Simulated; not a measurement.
# MgCo3C (Pm-3m): from the cell to its phonons

Wanted: phonon frequencies of MgCo3C (Pm-3m) and what follows from them.

Program: an electronic-structure code. Level of theory: DFT PBEsol, scalar-relativistic, plane waves, PAW; PAW set soft_1. Results are calculated unless marked as measured.

### 1. Set-up

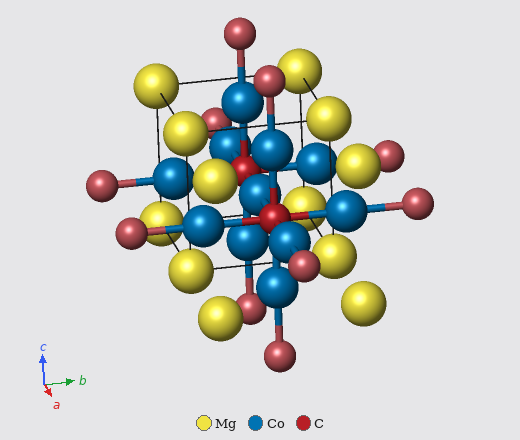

Start, viewed slightly off an axis; magnesium yellow, cobalt blue, carbon red. 2×1×1 cells are drawn. Some periodic images of atoms are drawn too.

### 2. A magnetic order at the starting cell, 5 atoms

Phonons depend on the magnetic state, so simple orders are compared first, at the starting cell. This run starts ferromagnetic.

Contents of input.yaml:

```yaml
crystal:
  lattice:
    - [3.76239029, 0.0, 0.0]
    - [0.0, 3.76239029, 0.0]
    - [0.0, 0.0, 3.76239029]
  atoms:
    - { symbol: Mg, position: [0.0, 0.0, 0.0] }
    - { symbol: Co, position: [0.0, 0.5, 0.5], spin: 3.0 }
    - { symbol: Co, position: [0.5, 0.0, 0.5], spin: 3.0 }
    - { symbol: Co, position: [0.5, 0.5, 0.0], spin: 3.0 }
    - { symbol: C, position: [0.5, 0.5, 0.5] }
kpoints:
  mp_grid: { grid: [8, 8, 8] }
hamiltonian:
  xc: pbesol
  pseudopotentials: { kind: paw, paw: { folder: soft_1 }, xc_functional: pbe }
scf:
  occupations: { method: gaussian, width: 0.05 }
  max_iter: 100
output:
  forces: true
  stress: true
  eigenvalues: true
  populations: true
magnetization:
  spin_polarized: true
```

Launch:

```sh
dft run input.yaml --threads 4 --pin off --max-ram 10240MiB --backend cpu --events-out ev --progress --plain --runs-dir out
```

Numbers of over 12 decimals in the logs are rounded to 6 here.

What it wrote:

```text
Engine: dft, aarch64-unknown-linux-gnu
Pseudopotentials: kind: paw
Pseudopotential: Mg, paw, valence charge 10, recommended cutoff 420 eV (normal), soft_1/Mg.paw
Pseudopotential: Co, paw, valence charge 17, recommended cutoff 420 eV (normal), soft_1/Co.paw
Pseudopotential: C, paw, valence charge 4, recommended cutoff 420 eV (normal), soft_1/C.paw
[...]
k-point 34 ↓: bands = [... 29 lower, 14.2517, 14.5103, 14.5103, 14.7974, 14.7974, 14.7974, 17.0227, 17.0227, ... 8 higher]
--- Löwdin populations: 5 sites ---
  site symbol       q [e]    m [muB]
     0     Mg      8.9426     0.0165
     1     Co     16.7135    -0.3849
     2     Co     16.7135    -0.3849
     3     Co     16.7135    -0.3849
     4      C      5.0094     0.0574
  spilling = 0.013963 (of n_electrons = 65.000000)
[key lines of the parts left out:]
SCF converged after 16 iterations
Magnetization: -1.0115 μB (31.9942 up, 33.0058 down)
Free energy (F): -17438.232910 eV
Fermi energy:    15.000561 eV
P = ⅓ Tr σ = -5.7422 GPa (-57.422 kbar)
```

Wall time 5.3 s (4 threads of Arm Neoverse V2, shared host); peak memory 0.47 GiB; 19 s of CPU time.

Numbers from this step:

- magnetization: -1.012 μB
- absolute magnetization: 1.320 μB
- site moments: 0.02295, -0.3661, -0.3661, -0.3661, 0.03440 μB
- pressure: -5.742 GPa
- volume per atom: 10.65 Å³
- gap on the k-mesh: 0 eV

The cell carries a net spin moment of 1.01 μB and an absolute one of 1.32 μB.

### 3. A magnetic order at the starting cell, 10 atoms

Phonons depend on the magnetic state, so simple orders are compared first, at the starting cell. This run starts antiferromagnetic, q = (0.5, 0.5, 0.5).

System of this step: MgCo3C (Pm-3m). The structure is cubic, space group Pm-3m (No. 221). Conventional cell: a = 3.762 Å, b = 3.762 Å, c = 3.762 Å, α = 90.00°, β = 90.00°, γ = 90.00°. Nearest to Mg lie 12 Co at 2.66 Å. Co has 2 C at 1.88 Å and 8 Co at 2.66 Å and 4 Mg at 2.66 Å nearest. C has 6 Co at 1.88 Å nearest. Farther neighbours are not listed.

input.yaml, the sections that differ from step 2:

```yaml
crystal:
  lattice:
    - [3.76239029, 3.76239029, 0.0]
    - [3.76239029, 0.0, 3.76239029]
    - [3.76239029, 0.0, -3.76239029]
  atoms:
    - { symbol: Mg, position: [0.0, 0.0, 0.0] }
    - { symbol: Mg, position: [0.0, 0.5, 0.5] }
    - { symbol: Co, position: [0.5, 0.0, 0.5], spin: 3.0 }
    - { symbol: Co, position: [0.5, 0.5, 0.0], spin: -3.0 }
    - { symbol: Co, position: [0.0, 0.5, 0.0], spin: 3.0 }
    - { symbol: Co, position: [0.0, 0.0, 0.5], spin: -3.0 }
    - { symbol: Co, position: [0.5, 0.0, 0.0], spin: 3.0 }
    - { symbol: Co, position: [0.5, 0.5, 0.5], spin: -3.0 }
    - { symbol: C, position: [0.5, 0.25, 0.75] }
    - { symbol: C, position: [0.5, 0.75, 0.25] }
# kpoints, hamiltonian, scf, output, magnetization: as in step 2
```

What it wrote:

```text
[...]
Crystal: 10 atoms, lattice volume = 106.518 Å³
Basis set: ecut = 420 eV, 2085 PW (Γ), exchange–correlation on 72×72×72 points (8 copies of the dense FFT grid, shifted against one another)
Bands: 89, of which v1, the nominal top of the filled ones, is band 65 counted from 1 (64 counted from 0)
Symmetry: 12 space group operations
[...]
site symbol       q [e]    m [muB]
     0     Mg      8.9426     0.0128
     1     Mg      8.9426     0.0128
     2     Co     16.7138    -0.3928
     3     Co     16.7138    -0.3928
     4     Co     16.7138    -0.3928
     5     Co     16.7138    -0.3928
     6     Co     16.7138    -0.3928
     7     Co     16.7138    -0.3928
     8      C      5.0095     0.0581
     9      C      5.0095     0.0581
  spilling = 0.013946 (of n_electrons = 130.000000)
[key lines of the parts left out:]
SCF converged after 2 iterations
Magnetization: -2.0770 μB (63.9615 up, 66.0385 down)
Free energy (F): -34876.466064 eV
Fermi energy:    15.007215 eV
P = ⅓ Tr σ = -5.7140 GPa (-57.140 kbar)
```

Wall time 2.9 min (4 threads); peak memory 3.8 GiB.

The cell carries a net spin moment of 2.08 μB and an absolute one of 2.68 μB.

### 4. A magnetic order at the starting cell, 10 atoms (run 2)

Phonons depend on the magnetic state, so simple orders are compared first, at the starting cell. This run starts antiferromagnetic, q = (0, 0, 0.5).

input.yaml, the sections that differ from step 3:

```yaml
crystal:
  lattice:
    - [3.76239029, 0.0, 0.0]
    - [0.0, 3.76239029, 0.0]
    - [0.0, 0.0, 7.52478058]
  atoms:
    - { symbol: Mg, position: [0.0, 0.0, 0.0] }
    - { symbol: Mg, position: [0.0, 0.0, 0.5] }
    - { symbol: Co, position: [0.0, 0.5, 0.25], spin: 3.0 }
    - { symbol: Co, position: [0.0, 0.5, 0.75], spin: -3.0 }
    - { symbol: Co, position: [0.5, 0.0, 0.25], spin: 3.0 }
    - { symbol: Co, position: [0.5, 0.0, 0.75], spin: -3.0 }
    - { symbol: Co, position: [0.5, 0.5, 0.0], spin: 3.0 }
    - { symbol: Co, position: [0.5, 0.5, 0.5], spin: -3.0 }
    - { symbol: C, position: [0.5, 0.5, 0.25] }
    - { symbol: C, position: [0.5, 0.5, 0.75] }
kpoints:
  mp_grid: { grid: [8, 8, 4] }
# hamiltonian, scf, output, magnetization: as in step 3
```

What it wrote:

```text
[...]
Crystal: 10 atoms, lattice volume = 106.518 Å³
Basis set: ecut = 420 eV, 2065 PW (Γ), exchange–correlation on 54×54×108 points (8 copies of the dense FFT grid, shifted against one another)
Bands: 89, of which v1, the nominal top of the filled ones, is band 65 counted from 1 (64 counted from 0)
Symmetry: 8 space group operations
[...]
site symbol       q [e]    m [muB]
     0     Mg      8.9426     0.0165
     1     Mg      8.9426     0.0165
     2     Co     16.7135    -0.3849
     3     Co     16.7135    -0.3850
     4     Co     16.7135    -0.3849
     5     Co     16.7135    -0.3850
     6     Co     16.7135    -0.3849
     7     Co     16.7135    -0.3849
     8      C      5.0094     0.0574
     9      C      5.0094     0.0574
  spilling = 0.013962 (of n_electrons = 130.000000)
[key lines of the parts left out:]
SCF converged after 2 iterations
Magnetization: -2.0230 μB (63.9885 up, 66.0115 down)
Free energy (F): -34876.465819 eV
Fermi energy:    15.000510 eV
P = ⅓ Tr σ = -5.7419 GPa (-57.419 kbar)
```

The job ended after 5.9 min (4 threads; peak memory 2.8 GiB).

The cell carries a net spin moment of 2.02 μB and an absolute one of 2.64 μB.

### 5. A magnetic order at the starting cell, 10 atoms (run 3)

Phonons depend on the magnetic state, so simple orders are compared first, at the starting cell. This run starts antiferromagnetic, q = (0.5, 0.5, 0).

input.yaml, the sections that differ from step 4:

```yaml
crystal:
  lattice:
    - [0.0, 0.0, -3.76239029]
    - [-3.76239029, -3.76239029, 0.0]
    - [-3.76239029, 3.76239029, 0.0]
  atoms:
    - { symbol: Mg, position: [0.0, 0.5, 0.5] }
    - { symbol: Mg, position: [0.0, 0.0, 0.0] }
    - { symbol: Co, position: [0.5, 0.25, 0.75], spin: -3.0 }
    - { symbol: Co, position: [0.5, 0.75, 0.25], spin: 3.0 }
    - { symbol: Co, position: [0.5, 0.25, 0.25], spin: -3.0 }
    - { symbol: Co, position: [0.5, 0.75, 0.75], spin: 3.0 }
    - { symbol: Co, position: [0.0, 0.0, 0.5], spin: -3.0 }
    - { symbol: Co, position: [0.0, 0.5, 0.0], spin: 3.0 }
    - { symbol: C, position: [0.5, 0.0, 0.5] }
    - { symbol: C, position: [0.5, 0.5, 0.0] }
kpoints:
  mp_grid: { grid: [8, 6, 6] }
# hamiltonian, scf, output, magnetization: as in step 4
```

What it wrote:

```text
[...]
Crystal: 10 atoms, lattice volume = 106.518 Å³
Basis set: ecut = 420 eV, 2077 PW (Γ), exchange–correlation on 54×72×72 points (8 copies of the dense FFT grid, shifted against one another)
Bands: 89, of which v1, the nominal top of the filled ones, is band 65 counted from 1 (64 counted from 0)
Symmetry: 4 space group operations
[...]
site symbol       q [e]    m [muB]
     0     Mg      8.9428    -0.0149
     1     Mg      8.9428    -0.0149
     2     Co     16.7132     0.4002
     3     Co     16.7132     0.4002
     4     Co     16.7132     0.4002
     5     Co     16.7132     0.4002
     6     Co     16.7143     0.3787
     7     Co     16.7143     0.3787
     8      C      5.0098    -0.0578
     9      C      5.0098    -0.0578
  spilling = 0.013949 (of n_electrons = 130.000000)
[key lines of the parts left out:]
SCF converged after 2 iterations
Magnetization: 2.0754 μB (66.0377 up, 63.9623 down)
Free energy (F): -34876.463709 eV
Fermi energy:    15.007180 eV
P = ⅓ Tr σ = -5.6996 GPa (-56.996 kbar)
```

Wall time 5 min (4 threads); peak memory 4.7 GiB.

The cell carries a net spin moment of 2.08 μB and an absolute one of 2.69 μB.

### 6. The orders compared

An antiferromagnetic start is carried into the relaxation if it ends more than 3 meV per atom below the ferromagnetic start.

This step gave:

```
start carried on : ferromagnetic
```

Orders, by row:

| starting order | atoms | energy from the first start (meV/atom) | largest moment (μB) | gap on mesh (eV) | net moment of the cell (μB) | order kept |
| --- | --- | --- | --- | --- | --- | --- |
| ferromagnetic | 5 | 0 | 0.37 | 0 | -1.01 | yes |
| antiferromagnetic, q = (0.5, 0.5, 0.5) | 10 | 0 | 0.37 | 0 | -2.08 | no |
| antiferromagnetic, q = (0, 0, 0.5) | 10 | 0 | 0.37 | 0 | -2.02 | no |
| antiferromagnetic, q = (0.5, 0.5, 0) | 10 | 0.3 | 0.38 | 0 | 2.08 | no |

The start carried on is the ferromagnetic one.

[end of part 1 of 4]

[Logs are printed without paths, hosts, clocks, repeated set-up lines and the standing remarks that a program may print on its own settings, such as how far it seeks lower states.]

[Hosts, paths, dates, database ids (printed as entryN), source tags and the programs' standing remarks are cut or masked in the printed files.]
